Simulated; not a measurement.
# Geometry relaxation of BNHCl

System: BNHCl.
Method: RKS PBE0-D4/def2-TZVP.

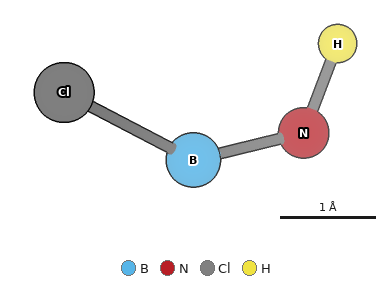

Figure 1. The starting structure (ball-and-stick view, seen at a tilt). Bond lengths as drawn: B–Cl 1.77 Å, B–N 1.32 Å and H–N 1.01 Å.

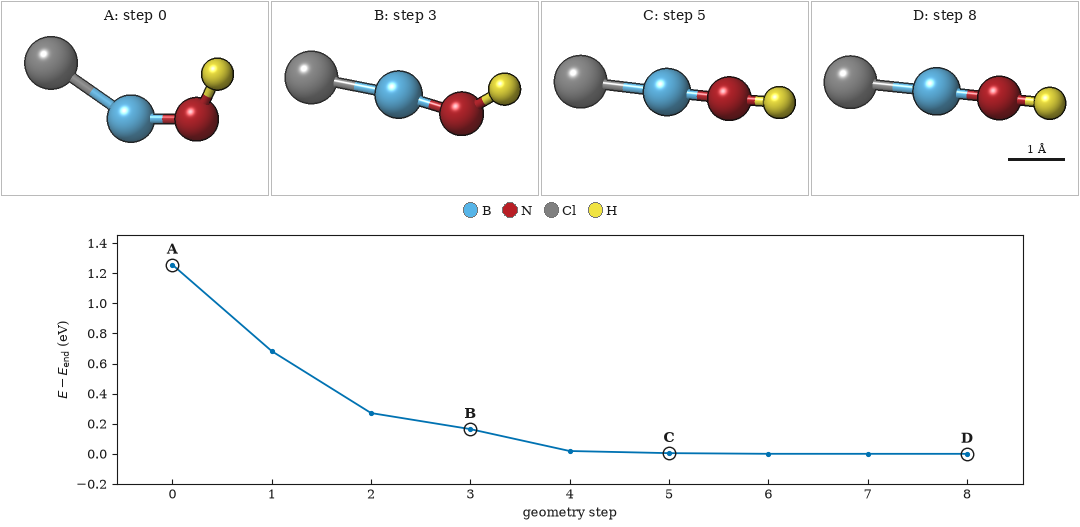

Figure 2. Frames of the relaxation (ball-and-stick view, seen at a tilt) above the curves, on which the letters mark them (the first geometry is step 0 here and step 1 in the log).

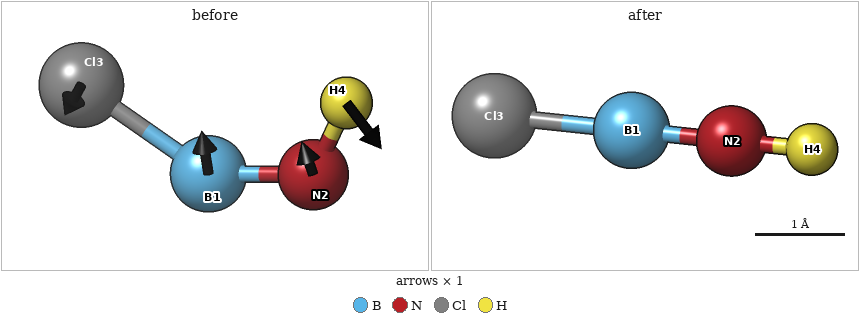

Figure 3. Before (left) and after (right) the relaxation, at one scale (ball-and-stick view, seen at a tilt). The black arrows give the displacements, at true length. The atom that moves furthest after the best rigid fit is H4 (0.66 Å). Largest moves by element: H 0.66 Å, B 0.52 Å, Cl 0.46 Å, N 0.41 Å. Distances before and after: B1–N2 1.316 → 1.234 Å, B1–Cl3 1.772 → 1.691 Å, N2–H4 1.007 → 0.991 Å. Among the angles that change: B1–N2–H4 122.1° → 179.9°, N2–B1–Cl3 143.1° → 180.0°. Over 8 geometry steps the energy falls by 1.256 eV. Largest force component: 3.8 eV/Å at the start, 0.0011 eV/Å at the end. (Atoms are counted from 1 in the order of the input.)

The input that produced these results follows, with the program's output.

Input:
```yaml
crystal:
  periodic: [false, false, false]
  atoms:
    - {symbol: B, position_ang: [-0.939484, 0.629640, -0.329312]}
    - {symbol: N, position_ang: [-0.993765, 0.732141, -1.640076]}
    - {symbol: Cl, position_ang: [-1.417463, 1.432926, 1.175630]}
    - {symbol: H, position_ang: [-1.495072, 1.476135, -2.097873]}
basis:
  gaussian: {orbitals: def2-TZVP}
hamiltonian: {xc: pbe0, dispersion: d4}
relax: {f_tol: 0.005, max_steps: 200}
```

Launch command:
```bash
dft run in.yaml --threads 4 --pin off --events-out ev --progress --plain --max-ram 9574MiB
```

The program's output:
```
Functional definition: PBE0
  name "PBE0"
  cite "Adamo & Barone, J. Chem. Phys. 110, 6158 (1999) doi:10.1063/1.478522"
  cite "Perdew, Burke & Ernzerhof, Phys. Rev. Lett. 77, 3865 (1996) doi:10.1103/PhysRevLett.77.3865"
  parent pbe
  parameter a = 0.25
  parameter kappa = 0.804
  parameter beta = 0.06672455060314922
  exchange = (1 - a)*pbe_x(kappa = kappa, mu = beta*pi^2/3) + a*exact_x
  correlation = pbe_c(beta = beta)
636 factors; their error is unknown
mean field evaluation 1: about -14690.6826 eV, gradient 6.5e1 eV
mean field evaluation 2: about -14637.9234 eV, gradient 1.3e2 eV
mean field evaluation 4: about -14699.0628 eV, gradient 1.0e1 eV
mean field evaluation 8: about -14699.3707 eV, gradient 1.9e-1 eV
mean field evaluation 16: about -14699.3707 eV, gradient 2.1e-5 eV
mean field -14699.37072006 eV, -540.1919103710 hartree, gradient 2.1e-5 eV, S^2 0.000000; 0 other end points of the search recorded, 0 dependent functions left out
the calculation of the forces begins
reference -14699.37074469 eV, -540.1919112760 hartree; 15, 15 occupied and 90, 90 virtual orbitals, 636 factors
relax step   1: F+E_penalty+E_count = -14699.42342100 eV  Δ(F+E_penalty+E_count) = +0.000e0 eV  max|allowed force component| = 3.819e0 eV/Å  Δτ_max = 0.0000 Å  (27 SCF iters, accepted)
these checks for a lower state are left out or cut short: starts, cluster_reference, orbital_swaps, neighbouring_geometries, increment
636 factors; their error is unknown
mean field -14699.94486581 eV, -540.2130098379 hartree, gradient 1.3e-5 eV, S^2 0.000000; 0 other end points of the search recorded, 0 dependent functions left out
the calculation of the forces begins
reference -14699.94489047 eV, -540.2130107443 hartree; 15, 15 occupied and 90, 90 virtual orbitals, 636 factors
relax step   2: F+E_penalty+E_count = -14699.99704313 eV  Δ(F+E_penalty+E_count) = -5.736e-1 eV  max|allowed force component| = 1.750e0 eV/Å  Δτ_max = 0.1493 Å  (36 SCF iters, accepted)
these checks for a lower state are left out or cut short: starts, cluster_reference, orbital_swaps, neighbouring_geometries, increment
636 factors; their error is unknown
mean field evaluation 32: about -14700.3565 eV, gradient 1.0e-5 eV
mean field -14700.35646497 eV, -540.2281358281 hartree, gradient 1.0e-5 eV, S^2 0.000000; 0 other end points of the search recorded, 0 dependent functions left out
the calculation of the forces begins
reference -14700.35648995 eV, -540.2281367462 hartree; 15, 15 occupied and 90, 90 virtual orbitals, 636 factors
relax step   3: F+E_penalty+E_count = -14700.40852432 eV  Δ(F+E_penalty+E_count) = -4.115e-1 eV  max|allowed force component| = 9.288e-1 eV/Å  Δτ_max = 0.1956 Å  (36 SCF iters, accepted)
these checks for a lower state are left out or cut short: starts, cluster_reference, orbital_swaps, neighbouring_geometries, increment
636 factors; their error is unknown
mean field -14700.46353830 eV, -540.2320707005 hartree, gradient 9.6e-6 eV, S^2 0.000000; 0 other end points of the search recorded, 0 dependent functions left out
the calculation of the forces begins
reference -14700.46356347 eV, -540.2320716253 hartree; 15, 15 occupied and 90, 90 virtual orbitals, 636 factors
relax step   4: F+E_penalty+E_count = -14700.51532047 eV  Δ(F+E_penalty+E_count) = -1.068e-1 eV  max|allowed force component| = 9.402e-1 eV/Å  Δτ_max = 0.1202 Å  (30 SCF iters, accepted)
these checks for a lower state are left out or cut short: starts, cluster_reference, orbital_swaps, neighbouring_geometries, increment
636 factors; their error is unknown
mean field -14700.60897178 eV, -540.2374152823 hartree, gradient 8.6e-6 eV, S^2 0.000000; 0 other end points of the search recorded, 0 dependent functions left out
the calculation of the forces begins
reference -14700.60899637 eV, -540.2374161860 hartree; 15, 15 occupied and 90, 90 virtual orbitals, 636 factors
relax step   5: F+E_penalty+E_count = -14700.66079192 eV  Δ(F+E_penalty+E_count) = -1.455e-1 eV  max|allowed force component| = 5.539e-1 eV/Å  Δτ_max = 0.2000 Å  (35 SCF iters, accepted)
these checks for a lower state are left out or cut short: starts, cluster_reference, orbital_swaps, neighbouring_geometries, increment
636 factors; their error is unknown
mean field -14700.62310490 eV, -540.2379346648 hartree, gradient 8.5e-6 eV, S^2 0.000000; 0 other end points of the search recorded, 0 dependent functions left out
the calculation of the forces begins
reference -14700.62312937 eV, -540.2379355642 hartree; 15, 15 occupied and 90, 90 virtual orbitals, 636 factors
relax step   6: F+E_penalty+E_count = -14700.67499301 eV  Δ(F+E_penalty+E_count) = -1.420e-2 eV  max|allowed force component| = 8.210e-1 eV/Å  Δτ_max = 0.1143 Å  (29 SCF iters, accepted)
these checks for a lower state are left out or cut short: starts, cluster_reference, orbital_swaps, neighbouring_geometries, increment
636 factors; their error is unknown
mean field -14700.62754595 eV, -540.2380978704 hartree, gradient 9.3e-6 eV, S^2 0.000000; 0 other end points of the search recorded, 0 dependent functions left out
the calculation of the forces begins
reference -14700.62757049 eV, -540.2380987721 hartree; 15, 15 occupied and 90, 90 virtual orbitals, 636 factors
relax step   7: F+E_penalty+E_count = -14700.67938054 eV  Δ(F+E_penalty+E_count) = -4.388e-3 eV  max|allowed force component| = 2.150e-1 eV/Å  Δτ_max = 0.0154 Å  (30 SCF iters, accepted)
these checks for a lower state are left out or cut short: starts, cluster_reference, orbital_swaps, neighbouring_geometries, increment
636 factors; their error is unknown
mean field evaluation 64: about -14700.5855 eV, gradient 1.7e-4 eV
mean field -14700.62764729 eV, -540.2381015947 hartree, gradient 9.1e-6 eV, S^2 0.000000; 0 other end points of the search recorded, 0 dependent functions left out
the calculation of the forces begins
reference -14700.62767183 eV, -540.2381024965 hartree; 15, 15 occupied and 90, 90 virtual orbitals, 636 factors
relax step   8: F+E_penalty+E_count = -14700.67948986 eV  Δ(F+E_penalty+E_count) = -1.093e-4 eV  max|allowed force component| = 9.173e-2 eV/Å  Δτ_max = 0.0024 Å  (32 SCF iters, accepted)
these checks for a lower state are left out or cut short: starts, cluster_reference, orbital_swaps, neighbouring_geometries, increment
636 factors; their error is unknown
mean field -14700.62770597 eV, -540.2381037512 hartree, gradient 9.2e-6 eV, S^2 0.000000; 0 other end points of the search recorded, 0 dependent functions left out
the calculation of the forces begins
reference -14700.62773051 eV, -540.2381046530 hartree; 15, 15 occupied and 90, 90 virtual orbitals, 636 factors
relax step   9: F+E_penalty+E_count = -14700.67954804 eV  Δ(F+E_penalty+E_count) = -5.819e-5 eV  max|allowed force component| = 1.064e-3 eV/Å  Δτ_max = 0.0026 Å  (30 SCF iters, accepted)
636 factors; their error is unknown
mean field evaluation 96: about -14700.6277 eV, gradient 1.7e-4 eV
mean field -14700.62770597 eV, -540.2381037512 hartree, gradient 9.2e-6 eV, S^2 0.000000; 1 other end points of the search recorded, 0 dependent functions left out
the calculation of the forces begins
reference -14700.62773051 eV, -540.2381046530 hartree; 15, 15 occupied and 90, 90 virtual orbitals, 636 factors
Total energy: -14700.67957258 eV, -540.2400098138 hartree
Atom 0 at    -1.208312     1.072270    -0.281374 Å, force     0.000260     0.000847    -0.000235 eV/Å
Atom 1 at    -1.216891     1.059911    -1.514840 Å, force    -0.000392    -0.001064     0.000118 eV/Å
Atom 2 at    -1.196340     1.089848     1.409866 Å, force    -0.000048    -0.000211     0.000170 eV/Å
Atom 3 at    -1.224241     1.048812    -2.505284 Å, force     0.000180     0.000428    -0.000053 eV/Å
Dipole moment:    -0.000508    -0.000912    -0.050255 e Å
```

Trajectory as extended XYZ (Å, eV, eV/Å), 9 frames, from step=1 to step=9:
```
4
Properties=species:S:1:pos:R:3:forces:R:3 step=1 energy=-14699.42342
B    -0.9395    0.6296   -0.3293   -1.7690   2.9551  -2.6996
N    -0.9938    0.7321   -1.6401    0.7078  -1.1752   3.8186
Cl   -1.4175    1.4329    1.1756    0.9650  -1.5918  -0.7722
H    -1.4951    1.4761   -2.0979    0.0961  -0.1881  -0.3468
4
Properties=species:S:1:pos:R:3:forces:R:3 step=2 energy=-14699.99704
B    -1.0249    0.7516   -0.3397   -0.9164   1.7501  -0.1370
N    -0.9879    0.7391   -1.6166   -0.1590   0.0526   1.3608
Cl   -1.3680    1.3620    1.2709    0.6563  -1.1694  -1.1463
H    -1.4651    1.4181   -2.2063    0.4191  -0.6333  -0.0775
4
Properties=species:S:1:pos:R:3:forces:R:3 step=3 energy=-14700.40852
B    -1.1239    0.9191   -0.3196   -0.1356   0.3907  -0.0692
N    -1.0116    0.7720   -1.5660   -0.6734   0.8535  -0.4604
Cl   -1.2995    1.2518    1.3288    0.1588  -0.3154  -0.0500
H    -1.4108    1.3279   -2.3347    0.6503  -0.9288   0.5797
4
Properties=species:S:1:pos:R:3:forces:R:3 step=4 energy=-14700.51532
B    -1.1836    1.0189   -0.3134    0.1593  -0.0995   0.2922
N    -1.0425    0.8161   -1.5474   -0.7126   0.9402  -0.4388
Cl   -1.2560    1.1831    1.3851    0.0347  -0.1165  -0.5916
H    -1.3637    1.2528   -2.4159    0.5186  -0.7242   0.7382
4
Properties=species:S:1:pos:R:3:forces:R:3 step=5 energy=-14700.66079
B    -1.2063    1.0660   -0.2804    0.0768  -0.0937  -0.3080
N    -1.1578    0.9764   -1.5158   -0.1930   0.2565  -0.2934
Cl   -1.2123    1.1143    1.4078   -0.0076   0.0026   0.0476
H    -1.2694    1.1141   -2.5033    0.1237  -0.1655   0.5539
4
Properties=species:S:1:pos:R:3:forces:R:3 step=6 energy=-14700.67499
B    -1.2158    1.0829   -0.2879    0.0374  -0.0364   0.8210
N    -1.2239    1.0695   -1.5131   -0.0073   0.0008  -0.4526
Cl   -1.1904    1.0813    1.4071   -0.0190   0.0252  -0.0900
H    -1.2157    1.0371   -2.4978   -0.0111   0.0104  -0.2784
4
Properties=species:S:1:pos:R:3:forces:R:3 step=7 energy=-14700.67938
B    -1.2088    1.0725   -0.2812    0.0010  -0.0011  -0.1126
N    -1.2176    1.0603   -1.5161    0.0016   0.0009   0.2150
Cl   -1.1959    1.0896    1.4104   -0.0012   0.0002  -0.0146
H    -1.2234    1.0483   -2.5048   -0.0014   0.0000  -0.0878
4
Properties=species:S:1:pos:R:3:forces:R:3 step=8 energy=-14700.67949
B    -1.2079    1.0722   -0.2811   -0.0040   0.0041   0.0167
N    -1.2184    1.0619   -1.5143    0.0032  -0.0066  -0.0917
Cl   -1.1962    1.0894    1.4098    0.0015  -0.0008   0.0099
H    -1.2233    1.0474   -2.5060   -0.0007   0.0033   0.0651
4
Properties=species:S:1:pos:R:3:forces:R:3 step=9 energy=-14700.67955
B    -1.2083    1.0723   -0.2814    0.0003   0.0008  -0.0002
N    -1.2169    1.0599   -1.5148   -0.0004  -0.0011   0.0001
Cl   -1.1963    1.0898    1.4099    0.0000  -0.0002   0.0002
H    -1.2242    1.0488   -2.5053    0.0002   0.0004  -0.0001
```

Results in brief:

| quantity | value |
| --- | --- |
| outcome | converged |
| total energy | −14700.6796 eV |
| mean-field energy | −14700.6277 eV |
| dispersion energy | −0.0518 eV |
| SCF solution under orbital rotations | stable |
| largest force (length of the vector) at the end | 0.001 eV/Å |
| dipole moment | 0.24 D |
| hardware | 4 threads of Arm Neoverse V1, 23 GiB of memory available, shared host |
| wall time | 7 s (CPU time 23 s) |
| peak memory | 0.51 GiB |
